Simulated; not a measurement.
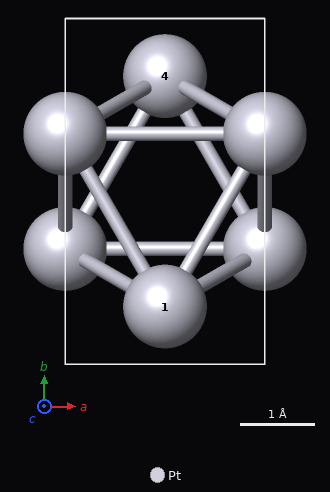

The structure as given in the input (ball-and-stick view of the cell of the calculation, along the c axis; atoms are numbered from 1 in the order of the input). An atom can appear more than once, as a periodic image.

# Pt: single-point calculation

System: Pt (P6₃/mmc, 4 atoms in the cell).
Method: DFT r2SCAN, scalar-relativistic, plane waves, PAW, no spin polarisation.

The structure derives from a Materials Project entry. It belongs to a series of runs on one base structure; here: the relaxed cell repeated 2 times. Figures and captions count atoms from 1; the log counts them from 0 in places.

### The input
```yaml
crystal:
  lattice:
    - [2.732969315, 0.0, 0.0]
    - [0.0, 4.7336417091, 0.0]
    - [0.0, 0.0, 4.765353265]
  atoms:
    - { symbol: Pt, position: [0.5, 0.1666666667, 0.75] }
    - { symbol: Pt, position: [1.0, 0.6666666667, 0.75] }
    - { symbol: Pt, position: [0.0, 0.3333333333, 0.25] }
    - { symbol: Pt, position: [0.5, 0.8333333333, 0.25] }
basis:
  ecutwfc: 500
kpoints:
  mp_grid: { grid: [12, 8, 8] }
hamiltonian:
  xc: r2scan
scf:
  occupations: { method: gaussian, width: 0.15 }
output:
  forces: true
  stress: true
  eigenvalues: true
```

Run as:
```bash
dft run input.yaml --threads 1 --pin off --max-ram 2560MiB --backend cpu --events-out ev --progress --plain --runs-dir out
```

### The program's output
```
Engine: dft, x86_64-unknown-linux-gnu
Pseudopotentials: kind: paw
Pseudopotential: Pt, paw, valence charge 18, recommended cutoff 500 eV (meta_gga), Pt.paw
Functional definition: r2SCAN
  parameter k0 = 0.174
  parameter k1 = 0.065
  parameter a1 = 4.9479
  exchange = r2scan_x(k0 = k0, k1 = k1, a1 = a1)
  correlation = r2scan_c
Crystal: 4 atoms, lattice volume = 61.649 Å³
Basis set: ecut = 500 eV, 1537 PW (Γ), exchange–correlation on 80×144×144 points (64 copies of the dense FFT grid, shifted against one another)
Bands: 44, of which v1, the nominal top of the filled ones, is band 36 counted from 1 (35 counted from 0)
Symmetry: 16 space group operations
Space group: P63/mmc (ITA 194), of the structure as read, at distance tolerance 4.0e-5 Å
k-points: 175 of 768
Non-local potential: Pt, projectors of the file, l = 0: 3, l = 1: 2, l = 2: 2, l = 3: 1
PAW form: soft (Blöchl's): semilocal exchange-correlation on the pseudo side does not see the compensation charge
PAW frozen core: Pt, regenerated for the run's functional (the file was generated under x = pbe(κ = 0.804, μ = 0.2195149727645171), c = pbe(β = 0.06672455060314922))
PAW one-centre angular grid: Pt, 590 points (default); XC on 160 Gauss nodes
Initial density: superposition of atomic densities (neutral atoms: chi_scale 0, normalization atom), corrected by the library's trained network
Initial wavefunctions: pseudopotential atomic-orbital guess
Functional: x = r2scan, c = r2scan; τ floored in thin density (d = 2e-4 eV/Å³)
SCF iter   1: F=—  HF=-50146.925331 eV  |F-HF|=—  |Δ(HF+E_count)|=         —  Δρ=1.54e-2  dr2=9.72e-2  dr2_τ=4.42e-2  ethr=1.77e-3  ⟨swp⟩=5.5  Hψ=27216  notcnv=0  defer=33
preconditioner: auto → Kerker (q_TF=auto, 2.800 Å⁻¹)  [metal: Δε(μ)=0.008 eV  Ē_g=9.542 eV  σ=0.150 eV  W_gap=0.03  n_scr=22 (ndim 8)  ℏωp=29.9 eV  f_vac=0.000  D(μ)=6.76/eV (n_scr^D=86)]
SCF iter   2: F=—  HF=-50146.938266 eV  |F-HF|=—  |Δ(HF+E_count)|=   1.29e-2  Δρ=7.52e-3  dr2=1.83e-2  dr2_τ=2.74e-3  ethr=1.35e-4  ⟨swp⟩=2.2  Hψ=11836  notcnv=0  defer=42
SCF iter   3: F=—  HF=-50146.939546 eV  |F-HF|=—  |Δ(HF+E_count)|=   1.28e-3  Δρ=1.79e-3  dr2=9.58e-4  dr2_τ=4.93e-5  ethr=2.54e-5  ⟨swp⟩=2.0  Hψ=10654  notcnv=0  defer=42
SCF iter   4: F=—  HF=-50146.940008 eV  |F-HF|=—  |Δ(HF+E_count)|=   4.62e-4  Δρ=3.41e-4  dr2=4.04e-5  dr2_τ=5.75e-6  ethr=1.33e-6  ⟨swp⟩=2.0  Hψ=10841  notcnv=0  defer=42
SCF iter   5: F=—  HF=-50146.940049 eV  |F-HF|=—  |Δ(HF+E_count)|=   4.06e-5  Δρ=1.05e-4  dr2=5.71e-6  dr2_τ=3.33e-7  ethr=5.61e-8  ⟨swp⟩=2.4  Hψ=12860  notcnv=0  defer=42
SCF iter   6: F=—  HF=-50146.940058 eV  |F-HF|=—  |Δ(HF+E_count)|=   8.95e-6  Δρ=2.25e-5  dr2=1.52e-7  dr2_τ=6.14e-8  ethr=7.93e-9  ⟨swp⟩=2.0  Hψ=10889  notcnv=0  defer=42
SCF iter   7: F=-50146.940058 eV  HF=-50146.940058 eV  |F-HF|=2.49e-8  |Δ(HF+E_count)|=   3.30e-7  Δρ=7.24e-6  dr2=2.63e-8  dr2_τ=1.07e-9  ethr=1.39e-10  ⟨swp⟩=8.2  Hψ=30150  notcnv=0
SCF 1 converged in 7 iterations: F = -50146.940058 eV  dr2 = 2.63e-8
  greatest PAW one-centre occupation: 1.000 electrons in one spin orbital (limit 2), on the Pt atom at site 3 (counted from 0), in its partial waves of l = 0
```

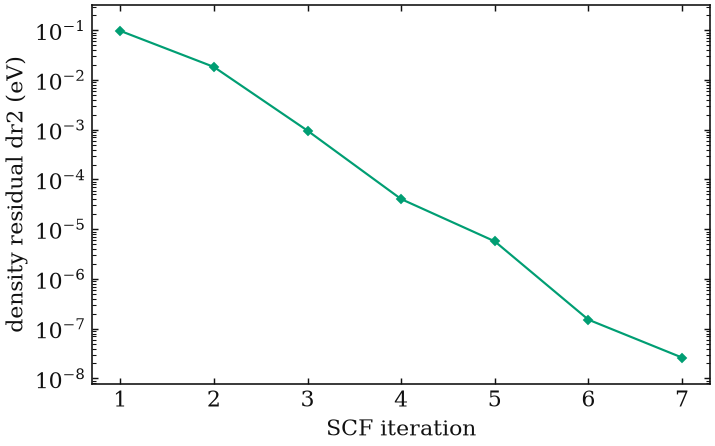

Convergence of the self-consistent field: density residual dr2 against the SCF iteration. The residual falls at every step.

```
SCF converged after 7 iterations
Free energy (F): -50146.940058 eV
Harris-Foulkes:  -50146.940058 eV  (|F-HF|=2.49e-8)
Internal energy: -50146.864454 eV  (E = F + TS)
E sigma→0 (E₀):  -50146.902256 eV
Entropy (-TS):   -0.075604 eV (-18.901 meV/atom)
Fermi energy:    22.429173 eV
--- Per-component energies (eV) ---
  E_band       = -628.197566
  E_kinetic    = 2551.670889
  E_local      = -5993.411083  (includes V_loc(G=0)·N_el)
  E_nonlocal   = 808.522311
  E_hartree    = 2229.908054
  E_xc         = -1000.527837
  E_vxc        = -1350.172640  (∫ρ·V_xc dr)
  E_paw        = -37919.683054  (= ΣΔE_a)
  E_vpaw       = -1190.878928  (= ΣTr[D̂ρ^β])
  E_aug_tail   = 0.000613  (compensation charges beyond the density's cutoff)
  E_vtau       = 86.246784  (kinetic-family band-sum trace: ∫τ·v_τ [+ j·A + Jᵃ·Aᵃ] dr)
  E_ewald      = -10822.418369
  E_core_change = -0.925978  (= ΣΔE_core)
  E_smearing   = -0.075604  (= −TS)
  E_closure    = -0.000000  (closes the sum)
  Σ components = -50146.940058   (vs F -50146.940058, Δ=0.00e0)
--- Forces (eV/Å), atoms counted from 1 ---
  atom   1  Pt     0.00000000     0.01321388     0.00000000
  atom   2  Pt    -0.00000000     0.01321388     0.00000000
  atom   3  Pt     0.00000000    -0.01321388     0.00000000
  atom   4  Pt     0.00000000    -0.01321388     0.00000000
  max |Σ_I F_I| component: 3.47e-18 eV/Å
--- Stress (GPa, compression-positive) ---
        0.333048      -0.000000       0.000000
        0.000000       0.331149       0.000000
        0.000000       0.000000      -0.264985
  P = ⅓ Tr σ = 0.1331 GPa (1.331 kbar)
--- Band table (eV; the first three rows and the last of 175) ---
  k-point 0: bands = ["-77.9970", "-77.9729", "-77.9576", "-77.9496", "-31.9114", "-31.8613", "-31.7121", "-31.5835", "-31.5244", "-31.5083", "-31.4566", "-31.4551", "-31.4109", "-31.4093", "-31.3997", "-31.3281", "12.2403", "14.8959", "15.5521", "15.6691", "16.3494", "18.1798", "18.7547", "18.7550", "18.7682", "19.0674", "19.1361", "19.1363", "19.3050", "19.7752", "20.4728", "20.4736", "21.7813", "22.1483", "22.1492", "22.3675", "22.7917", "23.0024", "24.9463", "26.5312", "27.4923", "30.2663", "31.8237", "32.7329"]
  k-point 1: bands = ["-77.9961", "-77.9738", "-77.9573", "-77.9499", "-31.9127", "-31.8660", "-31.6978", "-31.5807", "-31.5163", "-31.5112", "-31.4549", "-31.4534", "-31.4126", "-31.4111", "-31.4015", "-31.3430", "12.3809", "14.8804", "15.5012", "15.5843", "16.5803", "18.1176", "18.1472", "18.7343", "18.7345", "19.0959", "19.0961", "19.1628", "19.3941", "20.5644", "20.5759", "20.5767", "21.1210", "22.1186", "22.1196", "22.1842", "22.8100", "22.9957", "24.6869", "26.4046", "28.4062", "30.1332", "30.9183", "33.9064"]
  k-point 2: bands = ["-77.9935", "-77.9764", "-77.9564", "-77.9508", "-31.9148", "-31.8783", "-31.6569", "-31.5725", "-31.5194", "-31.4950", "-31.4499", "-31.4484", "-31.4176", "-31.4161", "-31.4079", "-31.3854", "12.7838", "14.7973", "15.3236", "15.6482", "16.8590", "17.3469", "18.0763", "18.7019", "18.7022", "18.9926", "18.9928", "19.4427", "19.7593", "19.8829", "20.8431", "20.8439", "21.7161", "21.7506", "22.0174", "22.0183", "22.8413", "22.9764", "23.9626", "25.9997", "29.8403", "30.0843", "30.4195", "35.4546"]
  k-point 174: bands = ["-77.9536", "-77.9536", "-77.9536", "-77.9536", "-31.9074", "-31.9074", "-31.9074", "-31.9074", "-31.5449", "-31.5449", "-31.5449", "-31.5449", "-31.4414", "-31.4414", "-31.4414", "-31.4414", "15.4575", "15.4575", "15.4575", "15.4575", "16.8355", "16.8355", "16.8355", "16.8355", "20.4604", "20.4604", "20.4604", "20.4604", "21.5638", "21.5638", "21.5638", "21.5638", "22.9123", "22.9123", "22.9123", "22.9123", "24.3080", "24.3080", "24.3080", "24.3080", "29.5018", "29.5018", "29.5018", "29.5018"]
```

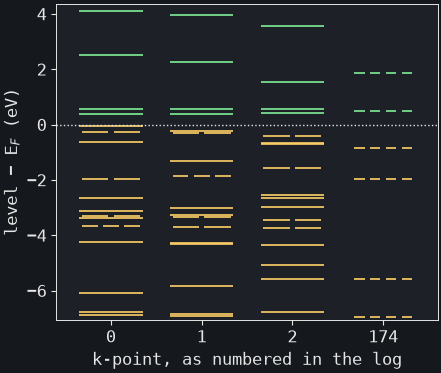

Kohn–Sham levels near the Fermi level (dotted) at the few k-points that the log prints; levels within 0.02 eV of each other stand side by side. The system is metallic on the full mesh.

### Summary

| quantity | value |
| --- | --- |
| outcome | converged |
| space group (tolerance 0.01 Å) | P6₃/mmc (194) |
| electrons treated | 72 |
| free energy | −50146.9401 eV |
| Fermi energy | 22.429 eV |
| gap on the k-point mesh | none (metallic) |
| pressure | 0.13 GPa |
| largest force (length of the vector) | 0.013 eV/Å |
| hardware | 1 thread of Intel Xeon @ 2.90GHz (Ice Lake), 192 GiB of memory available, shared host |
| wall time | 35 s |
| peak memory | 0.76 GiB |

Spin–orbit coupling is left out, which matters for Pt.
